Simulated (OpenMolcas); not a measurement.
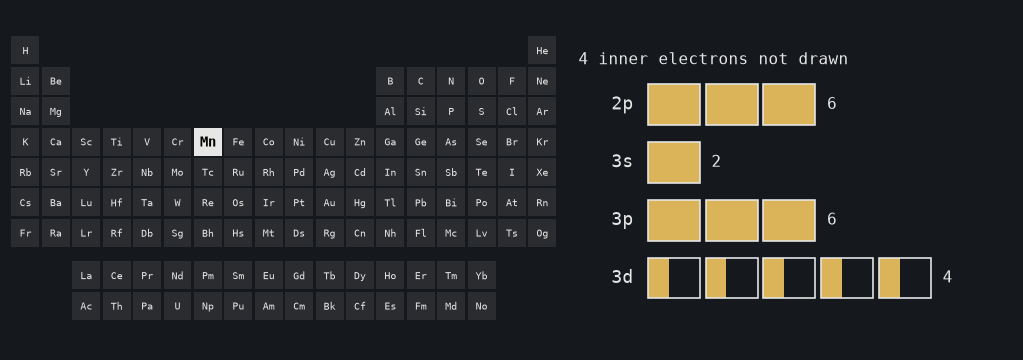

Figure 1. Left, the place of manganese in the periodic table; right, the outer shells of the leading configuration of the lowest level: a box for each of the 2l + 1 orbitals, shaded by the share of the shell that is filled, with the electron count at the right.

## Multiconfigurational calculation for Mn³⁺

- system: Mn³⁺, among 4 point charges of −2 e at 2.07 Å, tetrahedron (Td), whose field is part of the energies.
- method: state-averaged SS-CASPT2, IPEA shift 0.25, imaginary shift 0.1 hartree, closed shells 3s 3p correlated, active space 4 electrons in the shell 3d, basis ANO-RCC-VTZP, DKH2 scalar Hamiltonian, spin-orbit coupling by RASSI with atomic mean-field integrals (OpenMolcas)

Results in brief:

- outcome: converged; degenerate states are split by up to 333 cm⁻¹
- energy of the lowest spin-free term: −1161.91969 hartree
- energy of the lowest spin-orbit level: −1161.92128 hartree
- CASPT2 correlation energy: −0.3695 hartree
- largest spread among components of a term: 332.8 cm⁻¹
- lowest reference weight: 0.939
- hardware: 1 thread of Arm Neoverse N1, 24 GiB of memory available, shared host
- wall time: 40 s

Remarks:

The components of ³T1, which symmetry makes degenerate, are split by 333 cm⁻¹ in CASPT2, and those of 17 more by over 50 cm⁻¹. This is an artefact; the levels of such states rest on averages and are uncertain by about as much. Limits: point charges lack covalency, field too small at true ligand charges.

Input:
```
&GATEWAY
Coord
1

Mn 0.0 0.0 0.0
Basis=ANO-RCC-VTZP
Group=NoSym
NoMove
AngMom=0.0 0.0 0.0
AMFI
XField
4 Angstrom 0
1.195115 1.195115 1.195115 -2.000000
1.195115 -1.195115 -1.195115 -2.000000
-1.195115 1.195115 -1.195115 -2.000000
-1.195115 -1.195115 1.195115 -2.000000
&SEWARD
&RASSCF
FileOrb=start.orb
Symmetry=1
Spin=5
nActEl=4 0 0
Inactive=9
Ras2=5
CIRoot=5 5 1
SDav=5
CIMx=300
Iter=120 100
PrWF=0.3
OrbListing=Nothing
MaxOrb=0
>>> COPY $Project.JobIph JOB001
&RASSCF
FileOrb=start.orb
Symmetry=1
Spin=3
nActEl=4 0 0
Inactive=9
Ras2=5
CIRoot=45 45 1
SDav=45
CIMx=300
Iter=120 100
PrWF=0.3
OrbListing=Nothing
MaxOrb=0
>>> COPY $Project.JobIph JOB002
&RASSCF
FileOrb=start.orb
Symmetry=1
Spin=1
nActEl=4 0 0
Inactive=9
Ras2=5
CIRoot=50 50 1
SDav=50
CIMx=300
Iter=120 100
PrWF=0.3
OrbListing=Nothing
MaxOrb=0
>>> COPY $Project.JobIph JOB003
&RASSI
NrOfJobIphs=3 5 45 50
1 2 3 4 5
1 2 3 4 5 6 7 8 9 10 11 12 13 14 15 16 17 18 19 20 21 22 23 24 25 26 27
28 29 30 31 32 33 34 35 36 37 38 39 40 41 42 43 44 45
1 2 3 4 5 6 7 8 9 10 11 12 13 14 15 16 17 18 19 20 21 22 23 24 25 26 27
28 29 30 31 32 33 34 35 36 37 38 39 40 41 42 43 44 45 46 47 48 49 50
IphNames
JOB001
JOB002
JOB003
EJob
SpinOrbit
DIPRint=1.0
SOCoupling=1000.0
Subsets=2
Property=9
'ANGMOM' 1 'ANGMOM' 2 'ANGMOM' 3 'MLTPL  1' 1 'MLTPL  1' 2 'MLTPL  1' 3
'AMFI' 1 'AMFI' 2 'AMFI' 3
SOProperty=3
'ANGMOM' 1 'ANGMOM' 2 'ANGMOM' 3
>>> COPY JOB001 $Project.JobIph
&CASPT2
Multistate=5 1 2 3 4 5
NoMult
Frozen=5
IPEA=0.25
Imaginary=0.1
MaxIter=60
WThr=0.0 0.3 0.05
PrWF=0.5
NoMix
>>> COPY JOB002 $Project.JobIph
&CASPT2
Multistate=45 1 2 3 4 5 6 7 8 9 10 11 12 13 14 15 16 17 18 19 20 21 22
23 24 25 26 27 28 29 30 31 32 33 34 35 36 37 38 39 40 41 42 43 44 45
NoMult
Frozen=5
IPEA=0.25
Imaginary=0.1
MaxIter=60
WThr=0.0 0.3 0.05
PrWF=0.5
NoMix
>>> COPY JOB003 $Project.JobIph
&CASPT2
Multistate=50 1 2 3 4 5 6 7 8 9 10 11 12 13 14 15 16 17 18 19 20 21 22
23 24 25 26 27 28 29 30 31 32 33 34 35 36 37 38 39 40 41 42 43 44 45 46
47 48 49 50
NoMult
Frozen=5
IPEA=0.25
Imaginary=0.1
MaxIter=60
WThr=0.0 0.3 0.05
PrWF=0.5
NoMix
```

The file start.orb holds starting orbitals from an earlier step. A driver script formed the levels outside the program, from RASSI's spin-orbit matrix and the CASPT2 energies (for multi-state variants, the effective Hamiltonian), averaged over the components of each term or state. The log and the time are those of the CASPT2 step.

Launched with:
```bash
OMP_NUM_THREADS=1 MOLCAS_MEM=1689 MOLCAS_PROJECT=a pymolcas a.inp > a.log  # once for each step of the input, in one work folder
```

Output (extracts):
```
--- CASPT2 ---
Orbital specifications:
      -----------------------

      Symmetry species                           1
                                                 a
      Frozen orbitals                            5
      Inactive orbitals                          4
      Active orbitals                            5
      Secondary orbitals                        45
      Deleted orbitals                           0
      Number of basis functions                 59
Type of calculation                        SS-CASPT2
      Fock operator                              state-specific
      IPEA shift                                 0.25
      Real shift                                 0.00
      Imaginary shift                            0.10
      The input orbitals will be transformed to quasi-canonical
Reference energy:       -1161.5501928687
      E2 (Non-variational):      -0.3694354395
      Shift correction:          -0.0000722975
      E2 (Variational):          -0.3695077370
      Total energy:           -1161.9197006056
      Residual norm:              0.0000006572
      Reference weight:           0.95593
      Contributions to the CASPT2 correlation energy
      Active & Virtual Only:         -0.0449777711
      One Inactive Excited:          -0.1861598422
      Two Inactive Excited:          -0.1382978262
Reference energy:       -1161.5501928687
      E2 (Non-variational):      -0.3693841572
      Shift correction:          -0.0000723320
      E2 (Variational):          -0.3694564892
      Total energy:           -1161.9196493579
      Residual norm:              0.0000006749
      Reference weight:           0.95594
      Contributions to the CASPT2 correlation energy
      Active & Virtual Only:         -0.0449673567
      One Inactive Excited:          -0.1861258466
      Two Inactive Excited:          -0.1382909540
::    CASPT2 Root  1     Total energy:  -1161.91970061
::    CASPT2 Root  2     Total energy:  -1161.91964936
::    CASPT2 Root  3     Total energy:  -1161.91971747
::    CASPT2 Root  4     Total energy:  -1161.91350554
::    CASPT2 Root  5     Total energy:  -1161.91343664
--- CASPT2 ---
Orbital specifications:
      -----------------------

      Symmetry species                           1
                                                 a
      Frozen orbitals                            5
      Inactive orbitals                          4
      Active orbitals                            5
      Secondary orbitals                        45
      Deleted orbitals                           0
      Number of basis functions                 59
Type of calculation                        SS-CASPT2
      Fock operator                              state-specific
      IPEA shift                                 0.25
      Real shift                                 0.00
      Imaginary shift                            0.10
      The input orbitals will be transformed to quasi-canonical
Reference energy:       -1161.4455448951
      E2 (Non-variational):      -0.3770128161
      Shift correction:          -0.0000992690
      E2 (Variational):          -0.3771120851
      Total energy:           -1161.8226569802
      Residual norm:              0.0000003592
      Reference weight:           0.95405
      Contributions to the CASPT2 correlation energy
      Active & Virtual Only:         -0.0490382797
      One Inactive Excited:          -0.1936293733
      Two Inactive Excited:          -0.1343451630
Reference energy:       -1161.4455448951
      E2 (Non-variational):      -0.3770086754
      Shift correction:          -0.0000990498
      E2 (Variational):          -0.3771077253
      Total energy:           -1161.8226526203
      Residual norm:              0.0000003567
      Reference weight:           0.95406
      Contributions to the CASPT2 correlation energy
      Active & Virtual Only:         -0.0490385115
      One Inactive Excited:          -0.1936224819
      Two Inactive Excited:          -0.1343476820
::    CASPT2 Root  1     Total energy:  -1161.82265698
::    CASPT2 Root  2     Total energy:  -1161.82265262
::    CASPT2 Root  3     Total energy:  -1161.82257958
::    CASPT2 Root  4     Total energy:  -1161.82159390
::    CASPT2 Root  5     Total energy:  -1161.82127848
::    CASPT2 Root  6     Total energy:  -1161.82121370
::    CASPT2 Root  7     Total energy:  -1161.82014595
::    CASPT2 Root  8     Total energy:  -1161.82016043
::    CASPT2 Root  9     Total energy:  -1161.82015130
::    CASPT2 Root 10     Total energy:  -1161.81801087
::    CASPT2 Root 11     Total energy:  -1161.81828802
::    CASPT2 Root 12     Total energy:  -1161.81915531
::    CASPT2 Root 13     Total energy:  -1161.81927840
::    CASPT2 Root 14     Total energy:  -1161.81919291
::    CASPT2 Root 15     Total energy:  -1161.81258310
::    CASPT2 Root 16     Total energy:  -1161.81253514
::    CASPT2 Root 17     Total energy:  -1161.81252123
::    CASPT2 Root 18     Total energy:  -1161.81156811
::    CASPT2 Root 19     Total energy:  -1161.81049965
::    CASPT2 Root 20     Total energy:  -1161.81061723
::    CASPT2 Root 21     Total energy:  -1161.81067092
::    CASPT2 Root 22     Total energy:  -1161.80360396
::    CASPT2 Root 23     Total energy:  -1161.80360536
::    CASPT2 Root 24     Total energy:  -1161.80355872
::    CASPT2 Root 25     Total energy:  -1161.79982250
::    CASPT2 Root 26     Total energy:  -1161.79956166
::    CASPT2 Root 27     Total energy:  -1161.79708524
::    CASPT2 Root 28     Total energy:  -1161.79708111
::    CASPT2 Root 29     Total energy:  -1161.79708310
::    CASPT2 Root 30     Total energy:  -1161.79704228
--- CASPT2 ---
Orbital specifications:
      -----------------------

      Symmetry species                           1
                                                 a
      Frozen orbitals                            5
      Inactive orbitals                          4
      Active orbitals                            5
      Secondary orbitals                        45
      Deleted orbitals                           0
      Number of basis functions                 59
Type of calculation                        SS-CASPT2
      Fock operator                              state-specific
      IPEA shift                                 0.25
      Real shift                                 0.00
      Imaginary shift                            0.10
      The input orbitals will be transformed to quasi-canonical
Reference energy:       -1161.3964024936
      E2 (Non-variational):      -0.3761972177
      Shift correction:          -0.0000731919
      E2 (Variational):          -0.3762704096
      Total energy:           -1161.7726729033
      Residual norm:              0.0000002828
      Reference weight:           0.95565
      Contributions to the CASPT2 correlation energy
      Active & Virtual Only:         -0.0493193372
      One Inactive Excited:          -0.1938490358
      Two Inactive Excited:          -0.1330288446
Reference energy:       -1161.3938533037
      E2 (Non-variational):      -0.3796650249
      Shift correction:          -0.0000820718
      E2 (Variational):          -0.3797470968
      Total energy:           -1161.7736004004
      Residual norm:              0.0000005804
      Reference weight:           0.95438
      Contributions to the CASPT2 correlation energy
      Active & Virtual Only:         -0.0498066251
      One Inactive Excited:          -0.1977885442
      Two Inactive Excited:          -0.1320698557
::    CASPT2 Root  1     Total energy:  -1161.77267290
::    CASPT2 Root  2     Total energy:  -1161.77360040
::    CASPT2 Root  3     Total energy:  -1161.77367716
::    CASPT2 Root  4     Total energy:  -1161.77245633
::    CASPT2 Root  5     Total energy:  -1161.77270656
::    CASPT2 Root  6     Total energy:  -1161.77299482
::    CASPT2 Root  7     Total energy:  -1161.77276009
::    CASPT2 Root  8     Total energy:  -1161.77030283
::    CASPT2 Root  9     Total energy:  -1161.77017647
::    CASPT2 Root 10     Total energy:  -1161.77031502
::    CASPT2 Root 11     Total energy:  -1161.76878211
::    CASPT2 Root 12     Total energy:  -1161.76810758
::    CASPT2 Root 13     Total energy:  -1161.76856686
::    CASPT2 Root 14     Total energy:  -1161.77536858
::    CASPT2 Root 15     Total energy:  -1161.77401208
::    CASPT2 Root 16     Total energy:  -1161.77414168
::    CASPT2 Root 17     Total energy:  -1161.77542415
::    CASPT2 Root 18     Total energy:  -1161.77223746
::    CASPT2 Root 19     Total energy:  -1161.77229732
::    CASPT2 Root 20     Total energy:  -1161.76688124
::    CASPT2 Root 21     Total energy:  -1161.76694242
::    CASPT2 Root 22     Total energy:  -1161.76699851
::    CASPT2 Root 23     Total energy:  -1161.76098755
::    CASPT2 Root 24     Total energy:  -1161.73732425
::    CASPT2 Root 25     Total energy:  -1161.73729552
::    CASPT2 Root 26     Total energy:  -1161.73713525
::    CASPT2 Root 27     Total energy:  -1161.73043300
::    CASPT2 Root 28     Total energy:  -1161.73005679
::    CASPT2 Root 29     Total energy:  -1161.71145616
::    CASPT2 Root 30     Total energy:  -1161.70887973
```

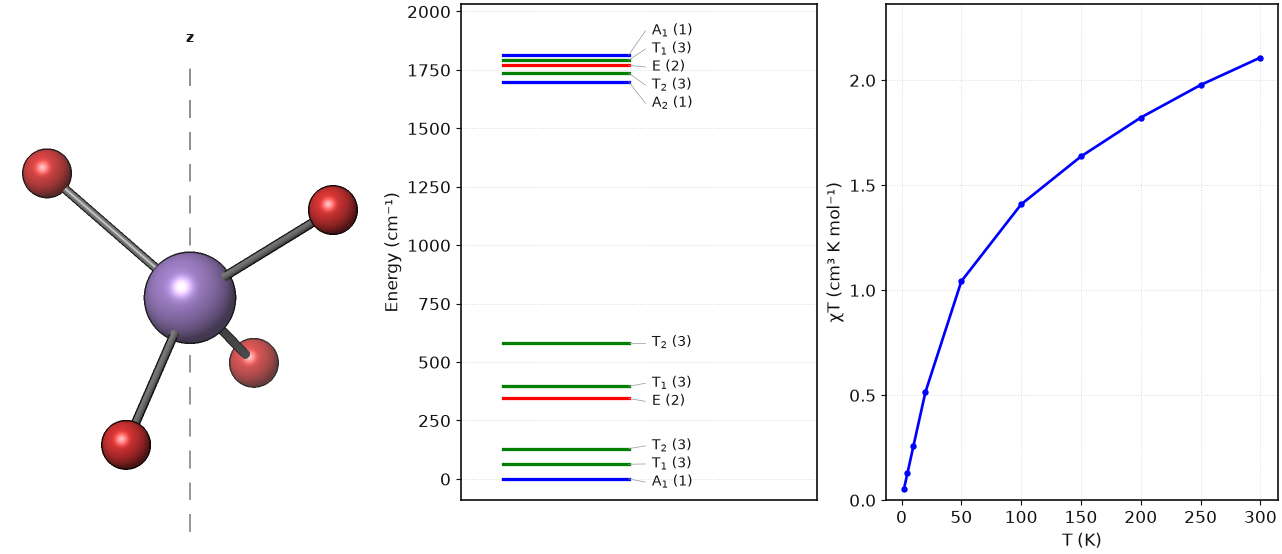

Figure 2. Mn³⁺ (3d⁴) among 4 point charges of −2 e at 2.07 Å, arranged as: tetrahedron (Td), with its levels and susceptibility. Labels give the representation in O, Td, D4 or D3 as the site allows (double group for half-integer spin) where it could be assigned and, in brackets, the degeneracy; spin-free states, where drawn, share the zero of the spin-orbit levels. Powder susceptibility by Van Vleck's formula. The ground level is A₁, non-degenerate, 100 % from states of spin multiplicity 5. The next level lies at 63 cm⁻¹ (T₁). χT is 0.0517 cm³ K mol⁻¹ at 2 K and 2.11 at 300 K, an effective moment of 4.11 μB.
